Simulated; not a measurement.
# Run report: TaGa5N6, geometry relaxation (part 1 of 3)

TaGa5N6 (P3m1, 12 atoms in the cell), computed with DFT, PBE, plane waves, PAW, no spin polarisation.

The structure derives from an entry of the Crystallography Open Database. Figures and captions count atoms from 1; the log counts them from 0 in places.

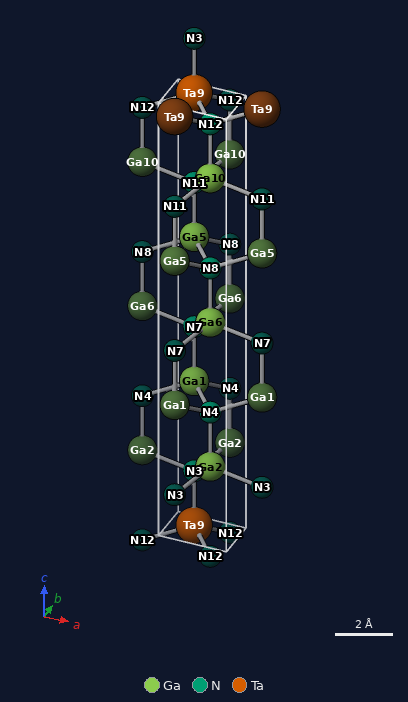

The structure as given in the input (ball-and-stick view of the cell of the calculation, seen slightly off an axis; neighbours outside the cell are drawn fainter; atoms are numbered from 1 in the order of the input). Near neighbours in the crystal (not all of them lie inside the picture): Ga has 4 N at 1.98 to 1.99 Å; N has 3 Ga at 1.98 Å and 1 Ta at 1.99 Å; N has 4 Ga at 1.98 to 1.99 Å; Ta has 4 N at 1.98 to 1.99 Å; N has 1 Ga at 1.99 Å and 3 Ta at 1.98 Å.

### The input
```yaml
crystal:
  lattice:
    - [3.2385321064, 0.0, 0.0]
    - [-1.6192660532, 2.8046510751, 0.0]
    - [0.0, 0.0, 15.8273396598]
  atoms:
    - { symbol: Ga, position: [0.3333333333, 0.6666666667, 0.333043896] }
    - { symbol: Ga, position: [0.6666666667, 0.3333333333, 0.1663772294] }
    - { symbol: "N", position: [0.3333333333, 0.6666666667, 0.1252894373] }
    - { symbol: "N", position: [0.6666666667, 0.3333333333, 0.291956104] }
    - { symbol: Ga, position: [0.3333333333, 0.6666666667, 0.6663772294] }
    - { symbol: Ga, position: [0.6666666667, 0.3333333333, 0.4997105627] }
    - { symbol: "N", position: [0.3333333333, 0.6666666667, 0.4586227706] }
    - { symbol: "N", position: [0.6666666667, 0.3333333333, 0.6252894373] }
    - { symbol: Ta, position: [0.3333333333, 0.6666666667, 0.9997105627] }
    - { symbol: Ga, position: [0.6666666667, 0.3333333333, 0.833043896] }
    - { symbol: "N", position: [0.3333333333, 0.6666666667, 0.791956104] }
    - { symbol: "N", position: [0.6666666667, 0.3333333333, 0.9586227706] }
basis:
  ecutwfc: 420
kpoints:
  mp_grid: { grid: [12, 12, 4] }
hamiltonian:
  xc: pbe
scf:
  occupations: { method: gaussian, width: 0.1 }
  initial_density: { chi_scale: 0.3 }
output:
  forces: true
  eigenvalues: true
  stress: true
relax:
  adjacent_minimum: "off"
  f_tol: 0.01
  max_steps: 45
  cell: { stress_tol: 0.05 }
```

Hardware: 2 threads of AMD EPYC (Zen 5), 64 GiB of memory available, shared host.

Command:
```bash
dft run input.yaml --threads 2 --pin off --max-ram 5120MiB --backend cpu --events-out ev --progress --plain --runs-dir out
```

### What the program printed
```
Engine: dft, x86_64-unknown-linux-gnu
Pseudopotentials: kind: paw
Pseudopotential: Ga, paw, valence charge 13, recommended cutoff 420 eV (normal), Ga.paw
Pseudopotential: N, paw, valence charge 5, recommended cutoff 420 eV (normal), N.paw
Pseudopotential: Ta, paw, valence charge 13, recommended cutoff 420 eV (normal), Ta.paw
Functional definition: PBE
  parameter kappa = 0.804
  parameter beta = 0.06672455060314922
  exchange = pbe_x(kappa = kappa, mu = beta*pi^2/3)
  correlation = pbe_c(beta = beta)
Crystal: 12 atoms, lattice volume = 143.759 Å³
Basis set: ecut = 420 eV, 2825 PW (Γ), exchange–correlation on 48×48×216 points (8 copies of the dense FFT grid, shifted against one another)
Bands: 66, of which v1, the nominal top of the filled ones, is band 54 counted from 1 (53 counted from 0)
Symmetry: 6 space group operations
Space group: P3m1 (ITA 156), of the structure as read, at distance tolerance 5.2e-5 Å
k-points: 69 of 576 (time reversal used)
Non-local potential: Ga, projectors of the file, l = 0: 2, l = 1: 2, l = 2: 3, l = 3: 1
Non-local potential: N, projectors of the file, l = 0: 2, l = 1: 2, l = 2: 1
Non-local potential: Ta, projectors of the file, l = 0: 3, l = 1: 2, l = 2: 2, l = 3: 1
PAW form: soft (Blöchl's): semilocal exchange-correlation on the pseudo side does not see the compensation charge
PAW one-centre angular grid: Ga, 590 points (default); XC on 64 Gauss nodes
PAW one-centre angular grid: N, 110 points (default); XC on 64 Gauss nodes
PAW one-centre angular grid: Ta, 590 points (default); XC on 64 Gauss nodes
Initial density: superposition of atomic densities (chi_scale 0.3, normalization cell, long waves kept whole (reshape's long-wave potential 6.70 eV rms))
Initial wavefunctions: pseudopotential atomic-orbital guess
Functional: x = pbe(κ = 0.804, μ = 0.2195149727645171), c = pbe(β = 0.06672455060314922)
SCF iter   1: F=—  HF=-31311.668131 eV  |F-HF|=—  |Δ(HF+E_count)|=         —  Δρ=4.18e-1  dr2=5.15e3  ethr=3.10e-3  ⟨swp⟩=12.9  Hψ=27275  notcnv=0  defer=14
preconditioner: auto → Kerker (q_TF=auto, 2.601 Å⁻¹)  [metal: Δε(μ)=0.055 eV  Ē_g=15.601 eV  σ=0.100 eV  W_gap=0.30  n_scr=54 (ndim 8)  ℏωp=31.0 eV  f_vac=0.000  D(μ)=2.93/eV (n_scr^D=8)]
SCF iter   2: F=—  HF=-31184.545021 eV  |F-HF|=—  |Δ(HF+E_count)|=    1.27e2  Δρ=1.37e-1  dr2=9.35e2  ethr=3.10e-3  ⟨swp⟩=4.8  Hψ=13583  notcnv=0  defer=283
SCF iter   3: F=—  HF=-31167.782364 eV  |F-HF|=—  |Δ(HF+E_count)|=    1.68e1  Δρ=1.48e-1  dr2=4.35e1  ethr=3.10e-3  ⟨swp⟩=6.6  Hψ=11210  notcnv=0  defer=336
SCF iter   4: F=—  HF=-31163.482846 eV  |F-HF|=—  |Δ(HF+E_count)|=    4.30e0  Δρ=1.51e-1  dr2=2.43e2  ethr=3.10e-3  ⟨swp⟩=5.0  Hψ=13152  notcnv=0  defer=332  recentre
SCF iter   5: F=—  HF=-31156.905025 eV  |F-HF|=—  |Δ(HF+E_count)|=    6.58e0  Δρ=4.09e-2  dr2=6.51e0  ethr=3.10e-3  ⟨swp⟩=7.6  Hψ=12242  notcnv=0  defer=275
SCF iter   6: F=—  HF=-31156.511349 eV  |F-HF|=—  |Δ(HF+E_count)|=   3.94e-1  Δρ=2.13e-2  dr2=3.26e0  ethr=3.10e-3  ⟨swp⟩=5.0  Hψ=9791  notcnv=0  defer=279
SCF iter   7: F=—  HF=-31156.080079 eV  |F-HF|=—  |Δ(HF+E_count)|=   4.31e-1  Δρ=9.56e-3  dr2=1.82e0  ethr=3.02e-3  ⟨swp⟩=4.3  Hψ=8687  notcnv=0  defer=281
SCF iter   8: F=—  HF=-31155.975996 eV  |F-HF|=—  |Δ(HF+E_count)|=   1.04e-1  Δρ=6.55e-3  dr2=1.20e0  ethr=1.68e-3  ⟨swp⟩=4.6  Hψ=6073  notcnv=0  defer=251
SCF iter   9: F=—  HF=-31155.884451 eV  |F-HF|=—  |Δ(HF+E_count)|=   9.15e-2  Δρ=4.99e-3  dr2=6.00e-1  ethr=1.11e-3  ⟨swp⟩=5.0  Hψ=5768  notcnv=0  defer=264
SCF iter  10: F=—  HF=-31155.817219 eV  |F-HF|=—  |Δ(HF+E_count)|=   6.72e-2  Δρ=2.54e-3  dr2=1.16e-1  ethr=5.56e-4  ⟨swp⟩=6.0  Hψ=6813  notcnv=0  defer=272
SCF iter  11: F=—  HF=-31155.806726 eV  |F-HF|=—  |Δ(HF+E_count)|=   1.05e-2  Δρ=1.81e-3  dr2=3.63e-2  ethr=1.07e-4  ⟨swp⟩=4.2  Hψ=8032  notcnv=0  defer=245
SCF iter  12: F=—  HF=-31155.799765 eV  |F-HF|=—  |Δ(HF+E_count)|=   6.96e-3  Δρ=8.30e-4  dr2=7.98e-3  ethr=3.36e-5  ⟨swp⟩=2.6  Hψ=7599  notcnv=0  defer=240
SCF iter  13: F=—  HF=-31155.798602 eV  |F-HF|=—  |Δ(HF+E_count)|=   1.16e-3  Δρ=4.32e-4  dr2=2.00e-3  ethr=7.39e-6  ⟨swp⟩=3.4  Hψ=7888  notcnv=0  defer=235
SCF iter  14: F=—  HF=-31155.798360 eV  |F-HF|=—  |Δ(HF+E_count)|=   2.42e-4  Δρ=2.21e-4  dr2=3.78e-4  ethr=1.85e-6  ⟨swp⟩=3.1  Hψ=7781  notcnv=0  defer=234
SCF iter  15: F=—  HF=-31155.798344 eV  |F-HF|=—  |Δ(HF+E_count)|=   1.62e-5  Δρ=1.00e-4  dr2=7.30e-5  ethr=3.50e-7  ⟨swp⟩=2.2  Hψ=7431  notcnv=0  defer=233
SCF iter  16: F=—  HF=-31155.798355 eV  |F-HF|=—  |Δ(HF+E_count)|=   1.07e-5  Δρ=4.53e-5  dr2=2.70e-5  ethr=6.76e-8  ⟨swp⟩=2.0  Hψ=7493  notcnv=0  defer=243
SCF iter  17: F=—  HF=-31155.798354 eV  |F-HF|=—  |Δ(HF+E_count)|=   7.49e-7  Δρ=3.87e-5  dr2=1.46e-5  ethr=2.50e-8  ⟨swp⟩=2.0  Hψ=6229  notcnv=0  defer=244
SCF iter  18: F=—  HF=-31155.798352 eV  |F-HF|=—  |Δ(HF+E_count)|=   2.29e-6  Δρ=2.08e-5  dr2=8.28e-6  ethr=1.35e-8  ⟨swp⟩=2.0  Hψ=6284  notcnv=0  defer=244
SCF iter  19: F=—  HF=-31155.798351 eV  |F-HF|=—  |Δ(HF+E_count)|=   1.02e-6  Δρ=1.34e-5  dr2=2.69e-6  ethr=7.66e-9  ⟨swp⟩=2.0  Hψ=6501  notcnv=0  defer=244
SCF iter  20: F=—  HF=-31155.798351 eV  |F-HF|=—  |Δ(HF+E_count)|=   1.73e-7  Δρ=9.23e-6  dr2=7.10e-7  ethr=2.49e-9  ⟨swp⟩=2.0  Hψ=6755  notcnv=0  defer=244
SCF iter  21: F=—  HF=-31155.798351 eV  |F-HF|=—  |Δ(HF+E_count)|=   1.08e-7  Δρ=6.01e-6  dr2=1.77e-7  ethr=6.57e-10  ⟨swp⟩=2.0  Hψ=7463  notcnv=0  defer=244
SCF iter  22: F=-31155.798350 eV  HF=-31155.798350 eV  |F-HF|=8.82e-8  |Δ(HF+E_count)|=   4.47e-8  Δρ=4.01e-6  dr2=9.86e-8  ethr=9.26e-11  ⟨swp⟩=20.2  Hψ=29978  notcnv=0
SCF 1 converged in 22 iterations: F = -31155.798350 eV  dr2 = 9.86e-8
  greatest PAW one-centre occupation: 1.000 electrons in one spin orbital (limit 2), on the Ta atom at site 8 (counted from 0), in its partial waves of l = 0
relax step   1: F+E_penalty+E_count = -31155.79835040 eV  Δ(F+E_penalty+E_count) = +0.000e0 eV  max|allowed force component| = 2.839e0 eV/Å  Δτ_max = 0.0000 Å  P = +5.665 GPa  Ω = 143.759 Å³  (22 SCF iters, dr2 threshold 1.00e-7 eV, accepted)
Crystal: 12 atoms, lattice volume = 146.811 Å³
Basis set: ecut = 420 eV, 2935 PW (Γ), exchange–correlation on 48×48×216 points (8 copies of the dense FFT grid, shifted against one another)
Initial density: handed on by an earlier stage of this run
Initial wavefunctions: those handed on with the density
SCF iter   1: F=—  HF=-31157.416395 eV  |F-HF|=—  |Δ(HF+E_count)|=         —  Δρ=3.86e-2  dr2=8.09e0  ethr=3.10e-3  ⟨swp⟩=7.7  Hψ=19793  notcnv=0  defer=44
preconditioner: auto → Kerker (q_TF=auto, 2.592 Å⁻¹)  [metal: Δε(μ)=0.043 eV  Ē_g=14.960 eV  σ=0.100 eV  W_gap=0.23  n_scr=54 (ndim 8)  ℏωp=30.6 eV  f_vac=0.006  D(μ)=3.24/eV (n_scr^D=10)]
SCF iter   2: F=—  HF=-31156.856804 eV  |F-HF|=—  |Δ(HF+E_count)|=   5.60e-1  Δρ=1.87e-2  dr2=3.62e0  ethr=3.10e-3  ⟨swp⟩=2.1  Hψ=5985  notcnv=0  defer=322
SCF iter   3: F=—  HF=-31156.596019 eV  |F-HF|=—  |Δ(HF+E_count)|=   2.61e-1  Δρ=8.33e-3  dr2=1.97e0  ethr=3.10e-3  ⟨swp⟩=2.0  Hψ=4744  notcnv=0  defer=322
SCF iter   4: F=—  HF=-31156.466371 eV  |F-HF|=—  |Δ(HF+E_count)|=   1.30e-1  Δρ=6.53e-3  dr2=7.57e-1  ethr=1.82e-3  ⟨swp⟩=2.5  Hψ=5641  notcnv=0  defer=320
SCF iter   5: F=—  HF=-31156.401347 eV  |F-HF|=—  |Δ(HF+E_count)|=   6.50e-2  Δρ=4.65e-3  dr2=2.46e-1  ethr=7.01e-4  ⟨swp⟩=2.5  Hψ=5091  notcnv=0  defer=315
SCF iter   6: F=—  HF=-31156.378816 eV  |F-HF|=—  |Δ(HF+E_count)|=   2.25e-2  Δρ=2.88e-3  dr2=1.15e-1  ethr=2.28e-4  ⟨swp⟩=2.2  Hψ=8320  notcnv=0  defer=304
SCF iter   7: F=—  HF=-31156.363004 eV  |F-HF|=—  |Δ(HF+E_count)|=   1.58e-2  Δρ=1.78e-3  dr2=4.78e-2  ethr=1.06e-4  ⟨swp⟩=2.0  Hψ=6015  notcnv=0  defer=304
SCF iter   8: F=—  HF=-31156.356307 eV  |F-HF|=—  |Δ(HF+E_count)|=   6.70e-3  Δρ=1.03e-3  dr2=1.45e-2  ethr=4.42e-5  ⟨swp⟩=2.0  Hψ=6155  notcnv=0  defer=302
SCF iter   9: F=—  HF=-31156.354510 eV  |F-HF|=—  |Δ(HF+E_count)|=   1.80e-3  Δρ=5.81e-4  dr2=2.78e-3  ethr=1.35e-5  ⟨swp⟩=1.9  Hψ=4881  notcnv=0  defer=302
SCF iter  10: F=—  HF=-31156.354137 eV  |F-HF|=—  |Δ(HF+E_count)|=   3.73e-4  Δρ=3.44e-4  dr2=6.73e-4  ethr=2.57e-6  ⟨swp⟩=2.2  Hψ=6594  notcnv=0  defer=303
SCF iter  11: F=—  HF=-31156.354183 eV  |F-HF|=—  |Δ(HF+E_count)|=   4.65e-5  Δρ=2.70e-4  dr2=2.16e-4  ethr=6.23e-7  ⟨swp⟩=2.0  Hψ=7530  notcnv=0  defer=307
SCF iter  12: F=—  HF=-31156.354129 eV  |F-HF|=—  |Δ(HF+E_count)|=   5.44e-5  Δρ=1.12e-4  dr2=5.60e-5  ethr=2.00e-7  ⟨swp⟩=2.0  Hψ=7617  notcnv=0  defer=307
SCF iter  13: F=—  HF=-31156.354119 eV  |F-HF|=—  |Δ(HF+E_count)|=   1.03e-5  Δρ=7.14e-5  dr2=2.29e-5  ethr=5.19e-8  ⟨swp⟩=2.0  Hψ=7594  notcnv=0  defer=307
SCF iter  14: F=—  HF=-31156.354115 eV  |F-HF|=—  |Δ(HF+E_count)|=   3.19e-6  Δρ=3.15e-5  dr2=9.12e-6  ethr=2.12e-8  ⟨swp⟩=2.0  Hψ=7501  notcnv=0  defer=307
SCF iter  15: F=—  HF=-31156.354115 eV  |F-HF|=—  |Δ(HF+E_count)|=   3.42e-7  Δρ=1.82e-5  dr2=4.59e-6  ethr=8.44e-9  ⟨swp⟩=2.3  Hψ=5975  notcnv=0  defer=307
SCF iter  16: F=—  HF=-31156.354115 eV  |F-HF|=—  |Δ(HF+E_count)|=   1.72e-7  Δρ=1.50e-5  dr2=2.24e-6  ethr=4.25e-9  ⟨swp⟩=2.0  Hψ=4922  notcnv=0  defer=307
SCF iter  17: F=—  HF=-31156.354115 eV  |F-HF|=—  |Δ(HF+E_count)|=   1.37e-7  Δρ=8.80e-6  dr2=1.28e-6  ethr=1.11e-9  ⟨swp⟩=12.2  Hψ=21594  notcnv=0
SCF iter  18: F=-31156.354114 eV  HF=-31156.354115 eV  |F-HF|=7.98e-7  |Δ(HF+E_count)|=   8.59e-8  Δρ=6.22e-6  dr2=7.70e-7  ethr=1.11e-9  ⟨swp⟩=4.0  Hψ=13959  notcnv=0
SCF 2 converged in 18 iterations: F = -31156.354114 eV  dr2 = 7.70e-7
[... from here on the iterations of each SCF are left out, up to the last one ...]
relax step   2: F+E_penalty+E_count = -31156.35411383 eV  Δ(F+E_penalty+E_count) = -5.558e-1 eV  max|allowed force component| = 5.040e-1 eV/Å  Δτ_max = 0.1666 Å  P = -1.562 GPa  Ω = 146.811 Å³  energy of the carried Pulay correction = -8.912e-3 eV  (18 SCF iters, dr2 threshold 1.20e-6 eV, accepted)
Crystal: 12 atoms, lattice volume = 146.034 Å³
Basis set: ecut = 420 eV, 2923 PW (Γ), exchange–correlation on 48×48×216 points (8 copies of the dense FFT grid, shifted against one another)
preconditioner: auto → Kerker (q_TF=auto, 2.594 Å⁻¹)  [metal: Δε(μ)=0.023 eV  Ē_g=15.050 eV  σ=0.100 eV  W_gap=0.13  n_scr=54 (ndim 8)  ℏωp=30.7 eV  f_vac=0.006  D(μ)=3.50/eV (n_scr^D=10)]
SCF 3 converged in 12 iterations: F = -31156.373755 eV  dr2 = 3.03e-7
relax step   3: F+E_penalty+E_count = -31156.37375514 eV  Δ(F+E_penalty+E_count) = -1.964e-2 eV  max|allowed force component| = 2.954e-1 eV/Å  Δτ_max = 0.0150 Å  P = -0.916 GPa  Ω = 146.034 Å³  energy of the carried Pulay correction = -6.659e-3 eV  (12 SCF iters, dr2 threshold 1.20e-6 eV, accepted)
Crystal: 12 atoms, lattice volume = 144.945 Å³
Basis set: ecut = 420 eV, 2899 PW (Γ), exchange–correlation on 48×48×216 points (8 copies of the dense FFT grid, shifted against one another)
preconditioner: auto → Kerker (q_TF=auto, 2.598 Å⁻¹)  [metal: Δε(μ)=0.032 eV  Ē_g=15.061 eV  σ=0.100 eV  W_gap=0.18  n_scr=54 (ndim 8)  ℏωp=30.8 eV  f_vac=0.005  D(μ)=3.57/eV (n_scr^D=10)]
SCF 4 converged in 12 iterations: F = -31156.383771 eV  dr2 = 4.21e-7
relax step   4: F+E_penalty+E_count = -31156.38377053 eV  Δ(F+E_penalty+E_count) = -1.002e-2 eV  max|allowed force component| = 3.999e-2 eV/Å  Δτ_max = 0.0213 Å  P = +0.187 GPa  Ω = 144.945 Å³  energy of the carried Pulay correction = -3.484e-3 eV  (12 SCF iters, dr2 threshold 1.20e-6 eV, accepted)
Crystal: 12 atoms, lattice volume = 145.116 Å³
preconditioner: auto → Kerker (q_TF=auto, 2.597 Å⁻¹)  [metal: Δε(μ)=0.045 eV  Ē_g=15.130 eV  σ=0.100 eV  W_gap=0.24  n_scr=54 (ndim 8)  ℏωp=30.8 eV  f_vac=0.006  D(μ)=3.84/eV (n_scr^D=10)]
SCF 5 converged in 11 iterations: F = -31156.383548 eV  dr2 = 4.88e-8
relax step   5: F+E_penalty+E_count = -31156.38354841 eV  Δ(F+E_penalty+E_count) = +2.221e-4 eV  max|allowed force component| = 1.471e-2 eV/Å  Δτ_max = 0.0033 Å  P = -0.004 GPa  Ω = 145.116 Å³  energy of the carried Pulay correction = -3.985e-3 eV  (11 SCF iters, dr2 threshold 9.99e-8 eV, accepted)
Crystal: 12 atoms, lattice volume = 145.113 Å³
preconditioner: auto → Kerker (q_TF=auto, 2.597 Å⁻¹)  [metal: Δε(μ)=0.043 eV  Ē_g=15.124 eV  σ=0.100 eV  W_gap=0.24  n_scr=54 (ndim 8)  ℏωp=30.8 eV  f_vac=0.006  D(μ)=3.82/eV (n_scr^D=10)]
SCF 6 converged in 10 iterations: F = -31156.383579 eV  dr2 = 8.43e-9
relax step   6: F+E_penalty+E_count = -31156.38357899 eV  Δ(F+E_penalty+E_count) = -3.058e-5 eV  max|allowed force component| = 6.471e-3 eV/Å  Δτ_max = 0.0010 Å  P = -0.000 GPa  Ω = 145.113 Å³  energy of the carried Pulay correction = -3.977e-3 eV  (10 SCF iters, dr2 threshold 1.35e-8 eV, accepted)
Basis set: ecut = 420 eV, 2899 PW (Γ), exchange–correlation on 48×48×240 points (8 copies of the dense FFT grid, shifted against one another)
Initial wavefunctions: pseudopotential atomic-orbital guess (no wavefunctions were taken with the density)
preconditioner: auto → Kerker (q_TF=auto, 2.597 Å⁻¹)  [metal: Δε(μ)=0.044 eV  Ē_g=15.125 eV  σ=0.100 eV  W_gap=0.24  n_scr=54 (ndim 8)  ℏωp=30.8 eV  f_vac=0.006  D(μ)=3.81/eV (n_scr^D=10)]
SCF 7 converged in 10 iterations: F = -31156.389602 eV  dr2 = 6.21e-11
relax step   7: F+E_penalty+E_count = -31156.38960164 eV  Δ(F+E_penalty+E_count) = -6.023e-3 eV  max|allowed force component| = 6.386e-3 eV/Å  Δτ_max = 0.0000 Å  P = +0.057 GPa  Ω = 145.113 Å³  stress off target by 1.93e-1 GPa  SCF on the basis re-selected at this cell (its energy is not comparable with the rows above)  (10 SCF iters)
basis re-selected at this cell: Δ(F+E_penalty+E_count) = -6.023e-3 eV, ΔP = +0.057 GPa vs the last step (what re-selecting the basis moved, of the pressure what is left beyond the Pulay correction that the steps carried, after the strain that the cell walked since its last selection, with what the two solves' SCF thresholds leave and, on support functions, any second-order correction that the steps lacked; it is no measure of the basis error at this ecutwfc). The dense FFT grid was sized anew with the basis: this SCF ran on 24×24×120 points, the steps before it on 24×24×108, so part of this shift can come from that change (see relax.cell in the input reference). This SCF's stress stands 1.93e-1 GPa from its target on what of the cell is left free (relax.cell.stress_tol is 5.00e-2 GPa) and its largest allowed force component is 6.39e-3 eV/Å (relax.f_tol is 1.00e-2 eV/Å): not within both, so this SCF does not close the relaxation
Crystal: 12 atoms, lattice volume = 145.173 Å³
preconditioner: auto → Kerker (q_TF=auto, 2.597 Å⁻¹)  [metal: Δε(μ)=0.043 eV  Ē_g=15.122 eV  σ=0.100 eV  W_gap=0.24  n_scr=54 (ndim 8)  ℏωp=30.8 eV  f_vac=0.006  D(μ)=3.84/eV (n_scr^D=10)]
SCF 8 converged in 9 iterations: F = -31156.389470 eV  dr2 = 3.00e-8
relax step   8: F+E_penalty+E_count = -31156.38947019 eV  Δ(F+E_penalty+E_count) = +1.314e-4 eV  max|allowed force component| = 6.235e-3 eV/Å  Δτ_max = 0.0005 Å  P = -0.025 GPa  Ω = 145.173 Å³  energy of the carried Pulay correction = -1.788e-4 eV  (9 SCF iters, dr2 threshold 9.36e-8 eV, accepted)
iter 1 solved again at ethr=2.88e-8 eV; its pass at ethr=3.10e-3 eV (dr2=3.11e-5 eV) is discarded
SCF iter   1: F=—  HF=-31156.389719 eV  |F-HF|=—  |Δ(HF+E_count)|=         —  Δρ=4.63e-6  dr2=3.49e-8  ethr=2.88e-8  ⟨swp⟩=3.0  Hψ=30436  notcnv=0
preconditioner: auto → Kerker (q_TF=auto, 2.597 Å⁻¹)  [metal: Δε(μ)=0.043 eV  Ē_g=15.121 eV  σ=0.100 eV  W_gap=0.24  n_scr=54 (ndim 8)  ℏωp=30.8 eV  f_vac=0.006  D(μ)=3.83/eV (n_scr^D=10)]
SCF iter   2: F=—  HF=-31156.389647 eV  |F-HF|=—  |Δ(HF+E_count)|=   7.20e-5  Δρ=2.63e-6  dr2=1.88e-8  ethr=3.23e-11  ⟨swp⟩=2.3  Hψ=8346  notcnv=0
SCF iter   3: F=—  HF=-31156.389647 eV  |F-HF|=—  |Δ(HF+E_count)|=   2.26e-9  Δρ=1.04e-6  dr2=1.13e-8  ethr=1.74e-11  ⟨swp⟩=1.0  Hψ=4554  notcnv=0
SCF iter   4: F=—  HF=-31156.389647 eV  |F-HF|=—  |Δ(HF+E_count)|=   1.32e-9  Δρ=7.67e-7  dr2=4.76e-9  ethr=1.04e-11  ⟨swp⟩=1.7  Hψ=6761  notcnv=0
SCF iter   5: F=—  HF=-31156.389647 eV  |F-HF|=—  |Δ(HF+E_count)|=  4.07e-10  Δρ=5.69e-7  dr2=2.12e-9  ethr=4.41e-12  ⟨swp⟩=3.0  Hψ=7977  notcnv=0
SCF iter   6: F=—  HF=-31156.389647 eV  |F-HF|=—  |Δ(HF+E_count)|=  2.69e-10  Δρ=2.44e-7  dr2=1.04e-9  ethr=1.96e-12  ⟨swp⟩=2.0  Hψ=7350  notcnv=0
SCF iter   7: F=—  HF=-31156.389647 eV  |F-HF|=—  |Δ(HF+E_count)|=  6.55e-11  Δρ=1.66e-7  dr2=7.18e-10  ethr=1.00e-12  ⟨swp⟩=1.0  Hψ=4554  notcnv=0
SCF iter   8: F=—  HF=-31156.389647 eV  |F-HF|=—  |Δ(HF+E_count)|=  4.00e-11  Δρ=1.17e-7  dr2=2.34e-10  ethr=1.00e-12  ⟨swp⟩=1.0  Hψ=4554  notcnv=0
SCF iter   9: F=-31156.389647 eV  HF=-31156.389647 eV  |F-HF|=8.00e-11  |Δ(HF+E_count)|=  3.27e-11  Δρ=8.81e-8  dr2=5.98e-11  ethr=1.00e-12  ⟨swp⟩=4.3  Hψ=14313  notcnv=0
SCF 9 converged in 9 iterations: F = -31156.389647 eV  dr2 = 5.98e-11
relax step   9: F+E_penalty+E_count = -31156.38964727 eV  Δ(F+E_penalty+E_count) = -1.771e-4 eV  max|allowed force component| = 6.237e-3 eV/Å  Δτ_max = 0.0000 Å  P = -0.024 GPa  Ω = 145.173 Å³  stress off target by 2.49e-2 GPa  SCF on the basis re-selected at this cell (its energy is not comparable with the rows above)  (9 SCF iters)
```

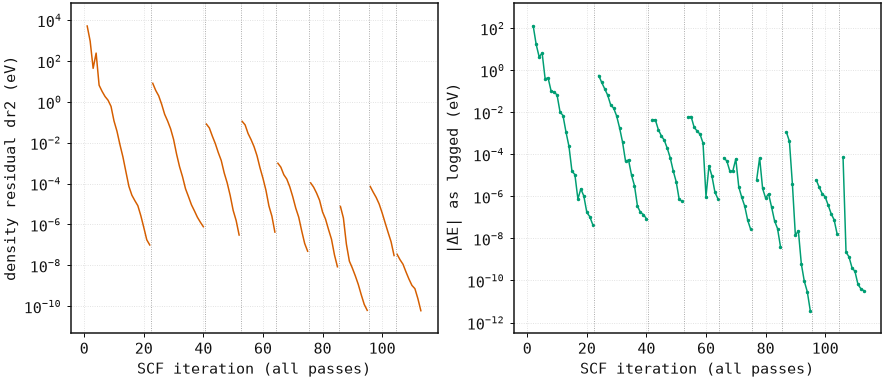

Convergence of the self-consistent field: density residual dr2 and size of the energy change against the SCF iteration. The dotted lines part the SCF passes of the relaxation: geometry steps, rejected trials and re-solves on a re-selected basis. The 9 passes take 9 to 22 iterations each, 113 in all.

Run time: the run behind this (12 atoms in its input) needed 2.1 min on 2 threads of AMD EPYC 9R45 (Zen 5). The machine was shared with other jobs. The program was a development build.
